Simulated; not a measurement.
**MnO (Manganosite, Fm-3m): cost and accuracy of phonon frequencies**

Aim: how much do the phonons of MnO (Manganosite, Fm-3m) hang on the functional and the potentials, and what does each cost?

Method: DFT PBEsol+U, scalar-relativistic, plane waves, PAW; PAW set soft_1, in the first sound run; inputs show where later runs differ.

**1. The structure**

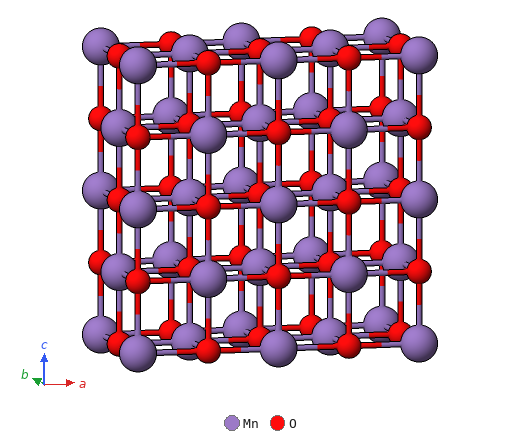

Start, viewed slightly off an axis; manganese light purple, oxygen red. 2×1×2 cells are drawn. This picture shows the conventional cell, with its axes. Some periodic images of atoms are drawn too.

**2. A magnetic order at the starting cell, 2 atoms**

Phonons depend on the magnetic state, so simple orders are compared first, at the starting cell. This run starts ferromagnetic.

input.yaml reads:

```yaml
crystal:
  lattice:
    - [0.0, 2.223, 2.223]
    - [2.223, 0.0, 2.223]
    - [2.223, 2.223, 0.0]
  atoms:
    - { symbol: Mn, position: [0.0, 0.0, 0.0], spin: 4.0 }
    - { symbol: O, position: [0.5, 0.5, 0.5] }
kpoints:
  mp_grid: { grid: [12, 12, 12] }
hamiltonian:
  xc: pbesol
  hubbard:
    sites: [{ species: Mn, l: d, u_eff: 3.9 }]
    projectors: ortho-atomic
  pseudopotentials: { kind: paw, paw: { folder: soft_1 }, xc_functional: pbe }
scf:
  occupations: { method: gaussian, width: 0.05 }
  max_iter: 100
output:
  forces: true
  stress: true
  eigenvalues: true
  populations: true
magnetization:
  spin_polarized: true
```

Run with:

```bash
$ dft run input.yaml --threads 4 --pin off --max-ram 16384MiB --backend cpu --events-out ev --progress --plain --runs-dir out
```

Numbers of over 12 decimals in the logs are rounded to 6 here.

The log of the run:

```text
Engine: dft, aarch64-unknown-linux-gnu
Pseudopotentials: kind: paw
Pseudopotential: Mn, paw, valence charge 15, recommended cutoff 420 eV (normal), soft_1/Mn.paw
Pseudopotential: O, paw, valence charge 6, recommended cutoff 420 eV (normal), soft_1/O.paw
Functional definition: PBEsol
  exchange = pbesol_x
  correlation = pbesol_c
[...]
k-point 71 ↓: bands = [... 7 lower, 8.3305, 16.1427, 16.1427, 16.8759, 17.4432, 17.5352, 22.0955, 22.9227, ... 2 higher]
Occupation matrices written to <dir>
--- Löwdin populations: 2 sites ---
  site symbol       q [e]    m [muB]
     0     Mn     13.7508     4.7631
     1      O      7.1073     0.2110
  spilling = 0.006758 (of n_electrons = 21.000000)
[key lines of the parts left out:]
SCF converged after 12 iterations
Magnetization: 5.0000 μB (13.0000 up, 8.0000 down)
Free energy (F): -4428.639239 eV
Fermi energy:    12.644723 eV
P = ⅓ Tr σ = 3.1690 GPa (31.690 kbar)
```

Run time: 2.4 s. Hardware: 4 threads of Arm Neoverse V1, shared host; peak memory 0.32 GiB; 6.6 s of CPU time.

This step gave:

```yaml
magnetization: 5.000 μB
absolute_magnetization: 5.000 μB
site_moments: 4.267, 0.1791 μB
pressure: 3.169 GPa
volume_per_atom: 10.99 Å³
gap_on_the_k_mesh: 0 eV
```

The cell carries a net spin moment of 5.00 μB and an absolute one of 5.00 μB.

**3. A magnetic order at the starting cell, 4 atoms**

Phonons depend on the magnetic state, so simple orders are compared first, at the starting cell. This run starts antiferromagnetic, q = (0.5, 0.5, 0.5).

System of this step: MnO (Manganosite, Fm-3m). It takes space group Fm-3m (No. 225, cubic). The conventional cell has a = 4.446 Å, b = 4.446 Å, c = 4.446 Å, α = 90.00°, β = 90.00°, γ = 90.00°. Nearest to Mn lie 6 O at 2.22 Å. Nearest to O lie 6 Mn at 2.22 Å. Farther neighbours and most contacts between anions are not listed.

input.yaml, the sections that differ from step 2:

```yaml
crystal:
  lattice:
    - [2.223, 0.0, -2.223]
    - [2.223, -2.223, 0.0]
    - [-2.223, -2.223, -4.446]
  atoms:
    - { symbol: Mn, position: [0.0, 0.5, 0.5], spin: -4.0 }
    - { symbol: Mn, position: [0.0, 0.0, 0.0], spin: 4.0 }
    - { symbol: O, position: [0.5, 0.25, 0.75] }
    - { symbol: O, position: [0.5, 0.75, 0.25] }
# kpoints, hamiltonian, scf, output, magnetization: as in step 2
```

The log of the run:

```text
[...]
Crystal: 4 atoms, lattice volume = 43.942 Å³
Basis set: ecut = 420 eV, 845 PW (Γ), exchange–correlation on 48×48×80 points (8 copies of the dense FFT grid, shifted against one another)
Bands: 30, of which v1, the nominal top of the filled ones, is band 21 counted from 1 (20 counted from 0)
Symmetry: 12 space group operations
[...]
k-point 188 ↓: bands = [... 17 lower, 9.4286, 9.5747, 10.9405, 11.1758, 16.4685, 16.5122, 16.6197, 17.2175, ... 5 higher]
Occupation matrices written to <dir>
--- Löwdin populations: 4 sites ---
  site symbol       q [e]    m [muB]
     0     Mn     13.7618    -4.6975
     1     Mn     13.7618     4.6975
     2      O      7.0991    -0.0000
     3      O      7.0991    -0.0000
  spilling = 0.006622 (of n_electrons = 42.000000)
[key lines of the parts left out:]
SCF converged after 11 iterations
Magnetization: 0.0000 μB (21.0000 up, 21.0000 down)
Free energy (F): -8857.421753 eV
Fermi energy:    12.434650 eV
P = ⅓ Tr σ = 0.5098 GPa (5.098 kbar)
```

The job ended after 7.2 s (4 threads; peak memory 0.73 GiB).

At this level the gap is 1.63 eV on the k-mesh of the self-consistent run, which can miss the band edges. The cell carries a net spin moment of 0.00 μB and an absolute one of 9.44 μB, so the moments cancel.

**4. A magnetic order at the starting cell, 4 atoms (run 2)**

Phonons depend on the magnetic state, so simple orders are compared first, at the starting cell. This run starts antiferromagnetic, q = (0.5, 0.5, 0).

input.yaml, the sections that differ from step 3:

```yaml
crystal:
  lattice:
    - [2.223, -2.223, 0.0]
    - [-2.223, -2.223, 0.0]
    - [0.0, 0.0, -4.446]
  atoms:
    - { symbol: Mn, position: [0.5, 0.5, 0.5], spin: -4.0 }
    - { symbol: Mn, position: [0.0, 0.0, 0.0], spin: 4.0 }
    - { symbol: O, position: [0.5, 0.5, 0.0] }
    - { symbol: O, position: [0.0, 0.0, 0.5] }
kpoints:
  mp_grid: { grid: [10, 10, 6] }
# hamiltonian, scf, output, magnetization: as in step 3
```

The log of the run:

```text
[...]
Crystal: 4 atoms, lattice volume = 43.942 Å³
Basis set: ecut = 420 eV, 855 PW (Γ), exchange–correlation on 48×48×60 points (8 copies of the dense FFT grid, shifted against one another)
Bands: 30, of which v1, the nominal top of the filled ones, is band 21 counted from 1 (20 counted from 0)
Symmetry: 16 space group operations
[...]
k-point 83 ↓: bands = [... 17 lower, 9.2053, 9.4741, 9.4741, 11.0391, 16.0316, 16.0316, 16.8034, 17.3828, ... 5 higher]
Occupation matrices written to <dir>
--- Löwdin populations: 4 sites ---
  site symbol       q [e]    m [muB]
     0     Mn     13.7494    -4.7423
     1     Mn     13.7494     4.7423
     2      O      7.1072     0.0696
     3      O      7.1072    -0.0696
  spilling = 0.006831 (of n_electrons = 42.000000)
[key lines of the parts left out:]
SCF converged after 12 iterations
Magnetization: 0.0000 μB (21.0000 up, 21.0000 down)
Free energy (F): -8857.378727 eV
Fermi energy:    12.904489 eV
P = ⅓ Tr σ = 1.5961 GPa (15.961 kbar)
```

The job ended after 3.6 s (4 threads; peak memory 0.51 GiB).

The cell carries a net spin moment of 0.00 μB and an absolute one of 9.65 μB, so the moments cancel.

**5. Comparing the runs**

Times are for 4 threads of Arm Neoverse V1, shared host. The runs compared:

| no. | k-mesh | magnetization (μB) | absolute magnetization (μB) | pressure (GPa) | gap on the k-mesh (eV) | time | memory (GiB) |
| --- | --- | --- | --- | --- | --- | --- | --- |
| 1 | 12×12×12 | 5.000 | 5.000 | 3.169 | 0 | 2.4 s | 0.32 |
| 2 | 12×12×12 | 0 | 9.441 | 0.5098 | 1.634 | 7.2 s | 0.73 |
| 3 | 10×10×6 | 0 | 9.650 | 1.596 | 0.5533 | 3.6 s | 0.51 |

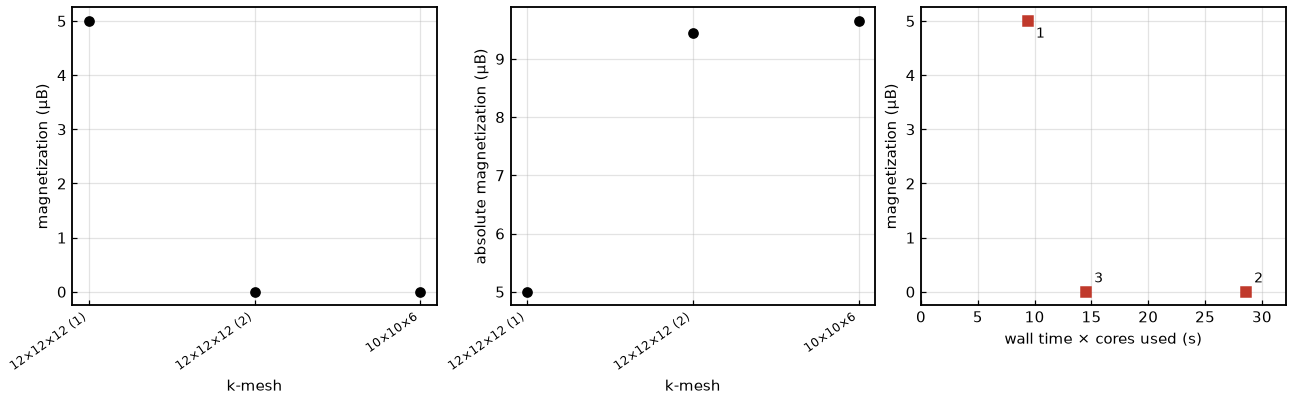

The series as plots; the last panel sets the first result against cost, with the runs numbered as in the table.

**6. The orders compared**

An antiferromagnetic start is carried into the relaxation if it ends more than 3 meV per atom below the ferromagnetic start.

Numbers from this step:

- start carried on: antiferromagnetic, q = (0.5, 0.5, 0.5)

Orders, by row:

```
                        starting order  atoms  energy from the first start (meV/atom)  largest moment (μB)  gap on mesh (eV)  net moment of the cell (μB)  order kept
                         ferromagnetic      2                                       0                 4.27                 0                            5         yes
antiferromagnetic, q = (0.5, 0.5, 0.5)      4                                   -35.8                 4.22              1.63                            0         yes
  antiferromagnetic, q = (0.5, 0.5, 0)      4                                   -25.1                 4.25              0.55                            0         yes
```

The start carried on is the antiferromagnetic, q = (0.5, 0.5, 0.5) one.

**7. Relaxation**

The cell and atoms are relaxed, since residual forces and stress would shift the frequencies.

input.yaml, the sections that differ from step 4:

```yaml
crystal:
  lattice:
    - [2.223, 0.0, -2.223]
    - [2.223, -2.223, 0.0]
    - [-2.223, -2.223, -4.446]
  atoms:
    - { symbol: Mn, position: [0.0, 0.5, 0.5], spin: -4.65 }
    - { symbol: Mn, position: [0.0, 0.0, 0.0], spin: 4.65 }
    - { symbol: O, position: [0.5, 0.25, 0.75] }
    - { symbol: O, position: [0.5, 0.75, 0.25] }
kpoints:
  mp_grid: { grid: [10, 10, 10] }
scf:
  occupations: { method: gaussian, width: 0.02 }
relax:
  adjacent_minimum: "off"
  f_tol: 0.005
  max_steps: 80
  cell: { stress_tol: 0.05 }
# hamiltonian, output, magnetization: as in step 4
```

The log of the run:

```text
[...]
Crystal: 4 atoms, lattice volume = 43.942 Å³
Basis set: ecut = 420 eV, 845 PW (Γ), exchange–correlation on 48×48×80 points (8 copies of the dense FFT grid, shifted against one another)
Bands: 31, of which v1, the nominal top of the filled ones, is band 21 counted from 1 (20 counted from 0)
Symmetry: 12 space group operations
[...]
k-points: 116 of 1000
[...]
Starting moments: Σ|m| = 9.3 μB on 2 of 4 sites
[...]
SCF iter   1: F=—  HF=-8860.186323 eV  |F-HF|=—  |Δ(HF+E_count)|=         —  Δρ=9.83e-2 (↑9.83e-2 ↓9.83e-2)  dr2=1.26e1  dr2_m=3.84e-1  M=0.000 μB ∫|m|=8.997 μB  β_m=1.00  ethr=3.10e-3  ⟨swp⟩=4.9  Hψ=12971  notcnv=0  defer=3
[...]
SCF iter  11: F=-8857.421676 eV  HF=-8857.421676 eV  |F-HF|=4.37e-11  |Δ(HF+E_count)|=   1.71e-8  Δρ=4.44e-7 (↑4.44e-7 ↓4.44e-7)  dr2=2.18e-11  dr2_m=7.38e-11  M=0.000 μB ∫|m|=9.439 μB  ethr=6.63e-12  ⟨swp⟩=1.3  Hψ=9379  notcnv=0
SCF 1 converged in 11 iterations: F = -8857.421676 eV  dr2 = 2.18e-11
[...]
relax step   1: F+E_penalty+E_count = -8857.42167648 eV  Δ(F+E_penalty+E_count) = +0.000e0 eV  max|allowed force component| = 5.259e-30 eV/Å  Δτ_max = 0.0000 Å  P = +0.507 GPa  Ω = 43.942 Å³  (11 SCF iters, dr2 threshold 1.00e-7 eV, accepted)
Crystal: 4 atoms, lattice volume = 44.036 Å³
[...]
Starting moments: Σ|m| = 9.3 μB on 2 of 4 sites; this step starts from the density that it was given
[...]
iter 1 solved again at ethr=1.11e-6 eV; its pass at ethr=3.10e-3 eV (dr2=4.66e-4 eV) is discarded
[...]
SCF iter   5: F=-8857.427194 eV  HF=-8857.427193 eV  |F-HF|=6.71e-7  |Δ(HF+E_count)|=   1.92e-6  Δρ=3.34e-5 (↑3.34e-5 ↓3.34e-5)  dr2=2.71e-7  dr2_m=2.17e-7  M=0.000 μB ∫|m|=9.435 μB  ethr=9.52e-10  ⟨swp⟩=3.1  Hψ=11948  notcnv=0
SCF 2 converged in 5 iterations: F = -8857.427194 eV  dr2 = 2.71e-7
relax step   2: F+E_penalty+E_count = -8857.42719398 eV  Δ(F+E_penalty+E_count) = -5.518e-3 eV  max|allowed force component| = 5.045e-29 eV/Å  Δτ_max = 0.0000 Å  P = -0.044 GPa  Ω = 44.036 Å³  energy of the carried Pulay correction = -2.623e-4 eV  (5 SCF iters, dr2 threshold 4.00e-7 eV, accepted)
Crystal: 4 atoms, lattice volume = 44.033 Å³
[...]
SCF iter   1: F=—  HF=-8857.427567 eV  |F-HF|=—  |Δ(HF+E_count)|=         —  Δρ=2.37e-4 (↑2.37e-4 ↓2.37e-4)  dr2=2.26e-5  dr2_m=7.95e-6  M=0.000 μB ∫|m|=9.436 μB  β_m=0.30  ethr=2.31e-8  ⟨swp⟩=3.0  Hψ=19096  notcnv=0
eigensolver tolerance schedule calibrated: the retry pair's looser diagonalisation under-reported the residual by θ = 0.57 (0.11/decade); ethr = c·dr2/N_el runs at the constant in force after the calibration composes with the one it found (an armed cap, an earlier calibration), c = 8.1e-2
[...]
SCF iter   2: F=—  HF=-8857.427576 eV  |F-HF|=—  |Δ(HF+E_count)|=   9.24e-6  Δρ=1.61e-4 (↑1.61e-4 ↓1.61e-4)  dr2=9.57e-6  dr2_m=4.09e-6  M=0.000 μB ∫|m|=9.436 μB  β_m=0.59  ethr=2.31e-8  ⟨swp⟩=2.0  Hψ=5395  notcnv=0
[...]
SCF iter   4: F=-8857.427589 eV  HF=-8857.427589 eV  |F-HF|=4.10e-8  |Δ(HF+E_count)|=   1.92e-7  Δρ=1.18e-5 (↑1.18e-5 ↓1.18e-5)  dr2=1.16e-7  dr2_m=1.56e-8  M=0.000 μB ∫|m|=9.436 μB  ethr=7.68e-10  ⟨swp⟩=5.0  Hψ=12890  notcnv=0
SCF 3 converged in 4 iterations: F = -8857.427589 eV  dr2 = 1.16e-7
relax step   3: F+E_penalty+E_count = -8857.42758920 eV  Δ(F+E_penalty+E_count) = -3.952e-4 eV  max|allowed force component| = 3.789e-29 eV/Å  Δτ_max = 0.0000 Å  P = +0.018 GPa  Ω = 44.033 Å³  energy of the carried Pulay correction = -2.528e-4 eV  (4 SCF iters, dr2 threshold 4.00e-7 eV, accepted)
[...]
relax step   4: F+E_penalty+E_count = -8857.42808065 eV  Δ(F+E_penalty+E_count) = -4.915e-4 eV  max|allowed force component| = 3.789e-29 eV/Å  Δτ_max = 0.0000 Å  P = +0.033 GPa  Ω = 44.033 Å³  stress off target by 6.81e-2 GPa  SCF on the basis re-selected at this cell (its energy is not comparable with the rows above)  (6 SCF iters)
[...]
relax step   5: F+E_penalty+E_count = -8857.42807412 eV  Δ(F+E_penalty+E_count) = +6.530e-6 eV  max|allowed force component| = 1.241e-29 eV/Å  Δτ_max = 0.0000 Å  P = +0.009 GPa  Ω = 44.038 Å³  energy of the carried Pulay correction = -1.401e-5 eV  (4 SCF iters, dr2 threshold 1.16e-8 eV, accepted)
Basis set: ecut = 420 eV, 845 PW (Γ), exchange–correlation on 48×48×72 points (8 copies of the dense FFT grid, shifted against one another)
[...]
SCF iter   5: F=-8857.428086 eV  HF=-8857.428086 eV  |F-HF|=3.64e-12  |Δ(HF+E_count)|=  1.15e-10  Δρ=9.44e-8 (↑9.44e-8 ↓9.44e-8)  dr2=8.40e-12  dr2_m=9.30e-13  M=0.000 μB ∫|m|=9.436 μB  ethr=1.00e-12  ⟨swp⟩=4.0  Hψ=9487  notcnv=0
SCF 6 converged in 5 iterations: F = -8857.428086 eV  dr2 = 8.40e-12
relax step   6: F+E_penalty+E_count = -8857.42808604 eV  Δ(F+E_penalty+E_count) = -1.192e-5 eV  max|allowed force component| = 9.147e-30 eV/Å  Δτ_max = 0.0000 Å  P = +0.008 GPa  Ω = 44.038 Å³  stress off target by 9.71e-3 GPa  SCF on the basis re-selected at this cell (its energy is not comparable with the rows above)  (5 SCF iters)
[...]
SCF converged after 5 iterations
Magnetization: 0.0000 μB (21.0000 up, 21.0000 down)
Absolute magnetization: 9.4378 μB (∫|ρ↑−ρ↓|, with the PAW one-centre terms)
[...]
Per-site moments (μB) at R_I (Å): [(-4.225715, 0.917753), (4.225715, 0.917753), (1.573788617535776e-16, 0.917753), (-1.2089943095395338e-16, 0.917753)]
Free energy (F): -8857.428086 eV
[...]
Internal energy: -8857.428086 eV  (E = F + TS)
E sigma→0 (E₀):  -8857.428086 eV
Fermi energy:    12.393316 eV
[...]
--- Stress (GPa, compression-positive) ---
        0.008186      -0.001525      -0.001525
       -0.001525       0.008186      -0.001525
       -0.001525      -0.001525       0.008186
  P = ⅓ Tr σ = 0.0082 GPa (0.082 kbar)
--- Band table (eV; the first three rows and the last of 232) ---
  k-point 0 ↑: bands = [... 17 lower, 9.8275, 9.9602, 10.9407, 10.9407, 13.2043, 16.2374, 16.2712, 16.2712, ... 6 higher]
  k-point 1 ↑: bands = [... 17 lower, 9.7375, 9.8129, 11.0274, 11.0274, 13.4046, 16.1546, 16.2645, 16.2645, ... 6 higher]
  k-point 2 ↑: bands = [... 17 lower, 9.5417, 9.5417, 11.2143, 11.2143, 13.8941, 15.9857, 16.2469, 16.2469, ... 6 higher]
  k-point 115 ↓: bands = [... 17 lower, 9.3529, 9.4324, 10.9566, 11.1791, 16.3196, 16.3408, 16.7662, 17.1917, ... 6 higher]
Occupation matrices written to <dir>
--- Relaxed structure (4 steps of the walk, 4 accepted, 2 SCFs on fresh bases) ---
  F+E_penalty+E_count = -8857.42808604 eV   max|allowed force component| = 9.147e-30 eV/Å   (the final SCF, on the basis selected at the relaxed cell)
  cell:  # Å, volume = 44.0382 Å³
    - [2.240774, 3.469446951953614e-18, -2.240774]
    - [2.240774, -2.240774, 0.0]
    - [-2.176633, -2.176633, -4.417407]
  atoms:
    - { symbol: Mn, position: [-5.551115123125783e-17, 0.500000, 0.5] }
    - { symbol: Mn, position: [-5.551115123125783e-17, -1.1102230246251565e-16, 0.0] }
    - { symbol: O, position: [0.500000, 0.250000, 0.750000] }
    - { symbol: O, position: [0.500000, 0.75, 0.25] }
--- Löwdin populations: 4 sites ---
  site symbol       q [e]    m [muB]
     0     Mn     13.7616    -4.6984
     1     Mn     13.7616     4.6984
     2      O      7.0990    -0.0000
     3      O      7.0990    -0.0000
  spilling = 0.006636 (of n_electrons = 42.000000)
```

The job ended after 16 s (4 threads; peak memory 0.61 GiB; 62 s of CPU time).

Relaxation path:

```csv
step,energy less that of the first step (eV),largest force component (eV/Å),pressure (GPa),volume (Å³)
1,0.0000,0.0000,0.51,43.94
2,-0.0055,0.0000,-0.04,44.04
3,-0.0059,0.0000,0.02,44.03
4*,-0.0064,0.0000,0.03,44.03
5,-0.0064,0.0000,0.01,44.04
6*,-0.0064,0.0000,0.01,44.04
```

Relaxation steps marked * repeat the geometry before them on a plane-wave basis chosen anew for their cell, so energy and pressure can jump there.

Forces are held to the 12 operations that the run works with; a distortion that breaks them can't arise in this run.

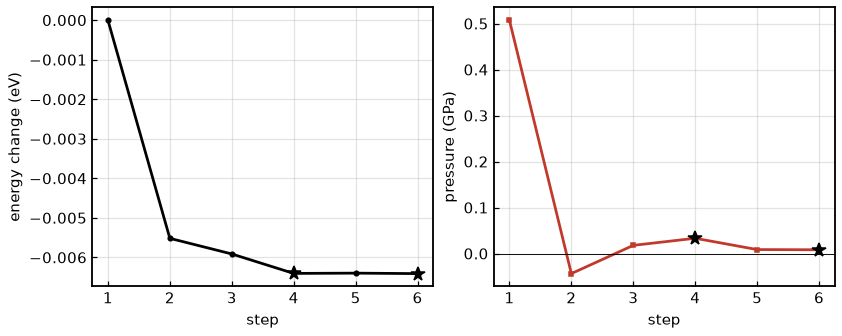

Energy and pressure along the relaxation. Stars mark steps on a basis chosen anew.

```csv
cell as run,before,after,change
a (Å),3.144,3.169,+0.8 %
b (Å),3.144,3.169,+0.8 %
c (Å),5.445,5.384,-1.1 %
β (°),73.22,72.89,-0.5 %
volume (Å³/atom),10.99,11.01,+0.2 %
```

Final coordinates:

```xyz
4
Lattice="2.2408 0.0000 -2.2408 2.2408 -2.2408 0.0000 -2.1766 -2.1766 -4.4174" Properties=species:S:1:pos:R:3 pbc="T T T"
Mn    0.0321   -2.2087   -2.2087
Mn    0.0000    0.0000    0.0000
O     0.0481   -2.1927   -4.4334
O     2.2568   -2.2247   -2.2247
```

This step gave:

| Property | Result |
| --- | --- |
| absolute magnetization | 9.438 μB |
| site moments | -4.226, 4.226, 1.57e-16, -1.21e-16 μB |
| pressure | 0.008186 GPa |
| gap on the k-mesh | 1.622 eV |
| volume per atom | 11.01 Å³ |
| gap by spin | 1.622, 1.622 eV |
| direct gap on mesh | 2.264 eV |

In this step the volume went from 10.99 to 11.01 Å³/atom.

**8. Relaxing to small forces for the phonons**

Phonons need a cell at rest on their own settings, so the relaxation is repeated with tight tolerances on forces and stress, using the mesh and the filling of the phonon run that follows.

input.yaml, the sections that differ from step 7:

```yaml
crystal:
  lattice:
    - [2.2407743879, 0.0, -2.2407743879]
    - [2.2407743879, -2.2407743879, 0.0]
    - [-2.1766328073, -2.1766328073, -4.4174071951]
  atoms:
    - { symbol: Mn, position: [0.0, 0.5, 0.5], spin: -4.65 }
    - { symbol: Mn, position: [0.0, 0.0, 0.0], spin: 4.65 }
    - { symbol: O, position: [0.5, 0.25, 0.75] }
    - { symbol: O, position: [0.5, 0.75, 0.25] }
kpoints:
  mp_grid: { grid: [12, 12, 12] }
relax:
  adjacent_minimum: "off"
  f_tol: 0.001
  max_steps: 60
  cell: { stress_tol: 0.01 }
# hamiltonian, scf, output, magnetization: as in step 7
```

The log of the run:

```text
[...]
Crystal: 4 atoms, lattice volume = 44.038 Å³
Basis set: ecut = 420 eV, 845 PW (Γ), exchange–correlation on 48×48×72 points (8 copies of the dense FFT grid, shifted against one another)
Bands: 31, of which v1, the nominal top of the filled ones, is band 21 counted from 1 (20 counted from 0)
Symmetry: 12 space group operations
[...]
- { symbol: O, position: [0.500000, 0.250000, 0.750000] }
    - { symbol: O, position: [0.500000, 0.750000, 0.25] }
--- Löwdin populations: 4 sites ---
  site symbol       q [e]    m [muB]
     0     Mn     13.7616    -4.6984
     1     Mn     13.7616     4.6984
     2      O      7.0990     0.0000
     3      O      7.0990     0.0000
  spilling = 0.006636 (of n_electrons = 42.000000)
[key lines of the parts left out:]
SCF converged after 7 iterations
Magnetization: 0.0000 μB (21.0000 up, 21.0000 down)
Free energy (F): -8857.428117 eV
Fermi energy:    12.393309 eV
P = ⅓ Tr σ = 0.0070 GPa (0.070 kbar)
```

It took 12 s on 4 threads; peak memory 0.76 GiB.

Little changed from the start: no atom moved by 0.005 Å and no cell edge by 0.1 %.

This step gave:

```
site moments : -4.226, 4.226, 9.62e-17, -1.41e-16 μB
pressure     : 0.006970 GPa
```

The forces vanish by symmetry and the pressure is 0.007 GPa, within the tolerances set. The cell now holds 11.01 Å³/atom. Within 0.01 Å the structure now has space group R-3m, not the Fm-3m of the start.

(Continued in part 2 of 3.)

[Logs are printed without paths, hosts, clocks, repeated set-up lines and the standing remarks that a program may print on its own settings, such as how far it seeks lower states.]

[Hosts, paths, dates, database ids (printed as entryN), source tags and the programs' standing remarks are cut or masked in the printed files.]
